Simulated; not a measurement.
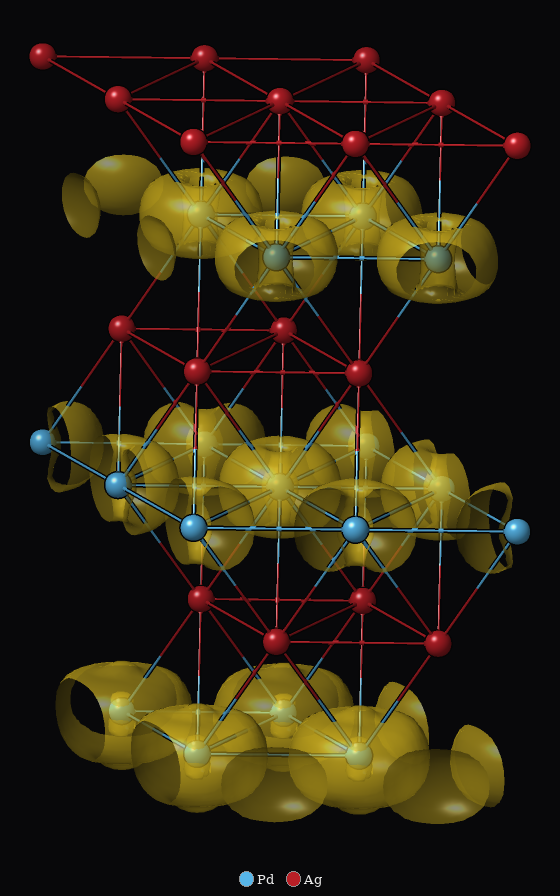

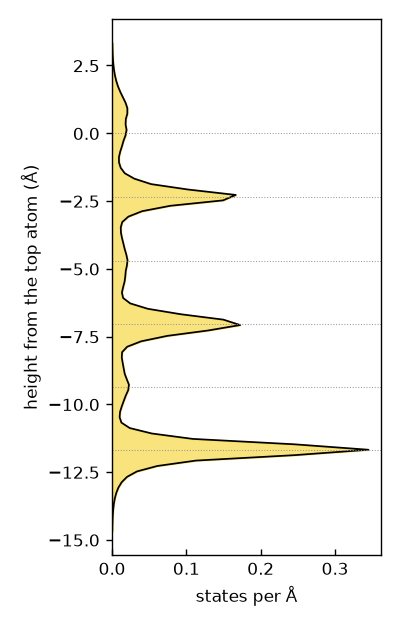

Density of all states between 0.00 and +0.25 eV (zero: the Fermi level) of AgPd(001) (R-3m bulk, the cell from a database of computed structures, not from a measurement, 6 atomic planes (those closer than 0.6 Å count as one), 12 Å, Ag-terminated): yellow isosurface at 7.6 × 10⁻³ e/Å³, seen from the side, tilted, and the full density summed over planes, the part near the nuclei included (dotted lines mark the atomic planes).

The first picture shows the smooth PAW orbitals' density alone, which lacks about 36 % of these states' charge, near the nuclei; the shares below count all of it.

The calculation used DFT PBE, scalar-relativistic, plane waves, PAW. Cutoff 420 eV, 21 × 21 k-points, Gaussian smearing 0.1 eV, dipole correction. The slab is a cut without reconstruction beyond its cell, at the source's lattice constants, with its lower half held fixed and the rest relaxed. No spin polarisation. The run couldn't confirm all of its levels under its output density. The run warns that the functional's potential is rough in the thin density of the vacuum, where the tip is; weak contrasts and barriers may feel it.

Question: How is this energy window spread over the atomic planes?

Answer: The window holds 0.68 states per cell. Shares by plane (space cut midway between planes), top to bottom: Ag 7 %, Pd 20 %, Ag 6 %, Pd 23 %, Ag 6 %, Pd 38 %; the outer planes' shares include the vacuum, and density in a gap between layers is shared out between the planes on either side.

Time and hardware: of two timed runs behind this (inputs of 6 atoms), the shorter took 2 min of wall time and the longer 2.5 min, on one thread of Arm Neoverse V1. Among them: PBE relaxation, 2 min. Launch command: `dft run input.yaml --threads 1 --pin off --max-ram 2211MiB --backend cpu --events-out ev --progress --plain --runs-dir out`. The hosts were shared, so the times are rough. The program was a development build.
